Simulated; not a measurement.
# Angle-resolved view of trilayer Nb2CS2, part 2 of 2

Aim: the bands that angle-resolved photoemission would see on trilayer Nb2CS2, and the vacuum level.

DFT, PBEsol, plane-wave PAW, default files, scalar-relativistic.

So far: The starting structure; Layer-resolved bands, DOS and potential.

### 2. Layer-resolved bands, DOS and potential (continued)

The planar mean, electrostatic potential oscillates, so the rows of the table below give means over windows of 2 Å about each position, cut where the curve ends. Its maxima inside the range that stand out by 2 % of the span (Å: eV): 8.6: -5.60, 10.9: -9.65, 12.8: -5.75, 14.8: 4.18, 16.8: -5.79, 19.2: -9.50, 21.0: -5.79, 23.0: 4.18, 24.9: -5.75, 26.9: -9.65, 29.2: -5.60. Its minima: 8.1: -7.37, 9.6: -18.7, 11.8: -18.6, 13.3: -7.44, 16.2: -7.41, 17.7: -18.7, 20.1: -18.7, 21.6: -7.41, 24.5: -7.44, 26.0: -18.6, 28.2: -18.7, 29.7: -7.37.

From the Fermi level. Planar mean, electrostatic potential against z; means over each step:

```
z (Å)  planar mean, electrostatic potential (eV)
    0                                       5.64
    2                                       5.64
    4                                       5.64
    6                                       5.21
    8                                      -5.18
   10                                      -13.2
   12                                      -12.4
   14                                      -2.07
   16                                      -4.10
   18                                      -13.1
   20                                      -12.7
   22                                      -2.98
   24                                      -3.15
   26                                      -12.8
   28                                      -13.1
   30                                      -3.89
   32                                       5.43
   34                                       5.64
   36                                       5.64
```

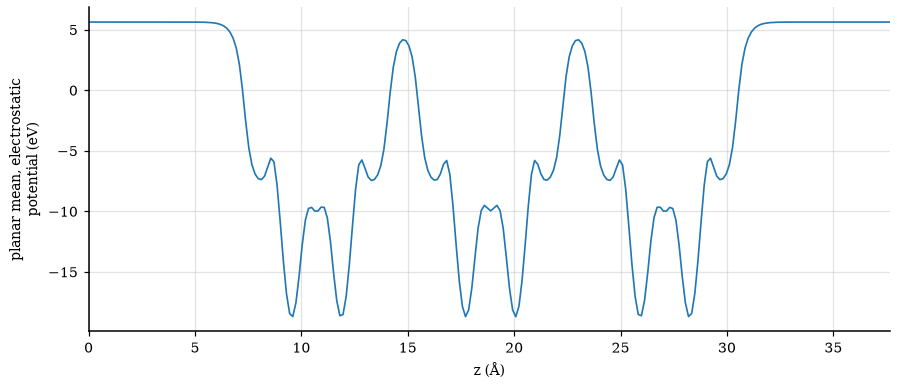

Planar mean, electrostatic potential against z.

The intensity has structure finer than the step of the table below, so its rows give means over 2 eV, whole bins alone (the curve runs from -15.9 to 1.38 eV). Peaks (eV: height): S K-beta -2.4: 99.9; S K-beta, E along x -2.4: 92.6; S K-beta, E along y -2.4: 92.6; S K-beta, E along z -2.3: 115; S L2,3 -12.4: 100.0.

Shapes are the site's partial DOS without matrix elements, which overweights lines from ligand s bands. Table of intensity by emission energy less the core level's binding energy, zero at the Fermi level; means over each step; 7 of 10 lines; values in % of the unpolarised maximum:

```
emission energy less the core level's binding energy (eV)  S K-beta  S K-beta, E along x  S K-beta, E along y  S K-beta, E along z  S L2,3  Nb L-beta2    C K
                                                      -14      1.03                 1.02                 1.02                 1.05    18.4        7.87  0.234
                                                      -12      1.80                 1.55                 1.55                 2.29    49.8        18.5  0.413
                                                      -10      1.41                 1.38                 1.38                 1.48    3.87        13.9  0.332
                                                       -8      3.49                 3.50                 3.50                 3.49   0.617        15.3   1.06
                                                       -6      28.9                 29.7                 29.7                 27.2    2.21        52.9   26.4
                                                       -4      67.1                 67.4                 67.4                 66.4    3.09        94.1   57.1
                                                       -2      79.5                 74.5                 74.5                 89.4    3.76        71.7   13.7
                                                        0      18.0                 17.1                 17.1                 19.4   0.364        33.2   4.66
```

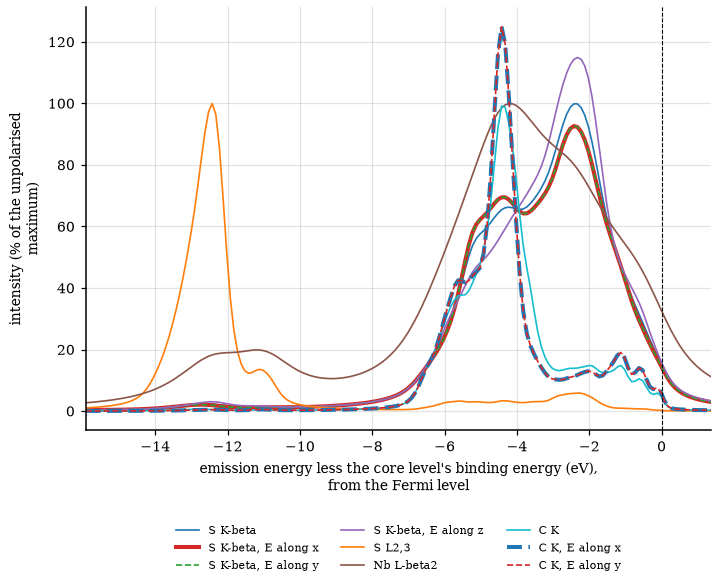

Intensity against emission energy less the core level's binding energy.

Recipe: projected DOS times atomic cross section and asymmetry factor (unpolarised light, 54.7° from the beam), occupied states only, Fermi edge at 20 K, a Lorentzian width of 0.2 eV growing by 0.03 eV per eV of binding energy, and a resolution of 0.6 eV. Each atom is damped by exp[−depth/(λ cos θ)], θ = 30° from the normal, λ from the universal curve. Curves are cut 10 eV under the photon energy, above any shell that the free atom's threshold puts out of reach, or at the lower edge of the window: 11.2 eV at 21.2 eV, 15.9 eV at 60 eV, 15.9 eV at 1486.7 eV, 15.9 eV at 5414.7 eV and 15.9 eV at 9251.7 eV. A star in tables and legends marks shells that hold the states left over by the projection (0.8 % of the filled ones), a stand-in for orbitals that the files don't project on. Matrix elements of the solid and inelastic losses aren't modelled, nor non-dipole terms, which matter above 3 keV.

How the area divides among the shells (%):

```csv
shell,21.2 eV,60 eV,1486.7 eV,5414.7 eV,9251.7 eV
S 3s,0.0,15.6,29.9,54.8,63.9
S 3p,16.9,36.2,19.2,11.0,7.8
Nb 5s,0.0,0.4,1.8,6.0,9.4
Nb 4d,66.9,20.7,45.2,24.4,15.4
C 2s,1.0,8.4,3.3,3.0,2.8
C 2p,15.1,18.7,0.3,0.1,0.0
```

Cross sections used, in Mb an electron:

| shell | 21.2 eV | 60 eV | 1486.7 eV | 5414.7 eV | 9251.7 eV |
| --- | --- | --- | --- | --- | --- |
| S 3s | - | 0.19 | 9.8e-4 | 4.3e-5 | 1.0e-5 |
| S 3p | 1.1 | 0.18 | 2.5e-4 | 3.5e-6 | 5.0e-7 |
| Nb 5s | 0.024 | 0.022 | 2.0e-4 | 1.6e-5 | 5.1e-6 |
| Nb 4d | 5.1 | 0.14 | 6.5e-4 | 8.3e-6 | 1.1e-6 |
| C 2s | 0.58 | 0.38 | 3.1e-4 | 6.8e-6 | 1.3e-6 |
| C 2p | 2.7 | 0.33 | 9.8e-6 | 5.9e-8 | 6.5e-9 |

Regions along c: top from 27.7 to 33.9 Å, middle from 16.7 to 21.1 Å.

States with weight above 0.08 nearest the zero at K of the zone, within the window kept, -6.8 to 2.0 eV (levels that the program groups as degenerate share a row):

```csv
E (eV),"weight, total","weight, top","weight, middle"
-3.37,2.00,0.76,0.00
-3.22,2.00,0.95,0.00
-2.76,2.00,0.02,0.42
-2.73,2.00,0.02,0.46
0.55,1.00,0.09,0.35
0.73,1.00,0.20,0.01
0.82,2.00,0.40,0.06
0.82,2.00,0.32,0.02
0.87,2.00,0.02,1.67
0.97,1.00,0.13,0.37
```

States with weight above 0.08 nearest the zero at Γ of the zone, within the window kept, -6.8 to 2.0 eV (levels that the program groups as degenerate share a row):

```csv
E (eV),"weight, total","weight, top","weight, middle"
-0.87,2.00,0.34,0.12
-0.87,2.00,0.37,0.00
-0.84,1.00,0.14,0.19
-0.82,2.00,0.03,1.68
-0.18,1.00,0.15,0.25
-0.14,2.00,0.21,0.33
-0.04,2.00,0.43,0.01
0.03,2.00,0.23,0.29
0.15,1.00,0.12,0.07
0.39,1.00,0.03,0.44
```

The largest force component on a free atom is 0.274 eV/Å, so the geometry isn't quite at rest for these settings. At the Fermi level the DOS is 5.10 states/eV a cell, and on the broadened curves Nb 4d holds 51 % of the total there.

### 3. What came out

| Item | Value |
| --- | --- |
| work function | 5.64 eV |
| Nb 4d centre of the filled part above −10 eV, from the plotted curve, middle | -3.43 eV |

What this shows: The Fermi level of trilayer Nb2CS2 lies 5.64 eV below the vacuum. At 21.2 eV the valence spectrum has its highest listed peaks within 10.8 eV at 2.5 eV (Nb 4d) and 4.3 eV (Nb 4d). At 1486.7 eV the valence spectrum has its highest listed peaks within 13 eV at 2.5 eV (Nb 4d), 4.3 eV (Nb 4d), 11.1 eV (mixed, S 3s leading) and 12.5 eV (S 3s). The shell named is the one with most of the intensity, cross sections included, not always the one with most states there. In the main run, from 1486.7 eV towards hard X-rays the S 3s share grows by 34 points, as its cross section falls more slowly with photon energy than those of the shells it gains on. The run has no spin polarisation and ends without a clear gap; magnetic or distorted states weren't searched for. The in-plane lattice is the parent's, not this functional's own. Runs of this task that aren't shown: a run on the same cell and settings as one shown.

Measured cost: 16 s on 8 threads of Arm Neoverse V1, shared host (SCF, states at listed k-points, fields at the nuclei and DOS, PBEsol, Nb2CS2, 15 atoms, k-mesh 12×12×1, cutoff 420 eV).

[Logs are printed without paths, hosts, clocks, repeated set-up lines and the standing remarks that a program may print on its own settings, such as how far it seeks lower states.]

[Hosts, paths, dates, database ids (printed as entryN), source tags and the programs' standing remarks are cut or masked in the printed files.]

[Maps of the electrostatic potential energy from the program leave out the sawtooth potential of an applied field or a dipole correction, so their vacuum need not be flat; work functions include it.]
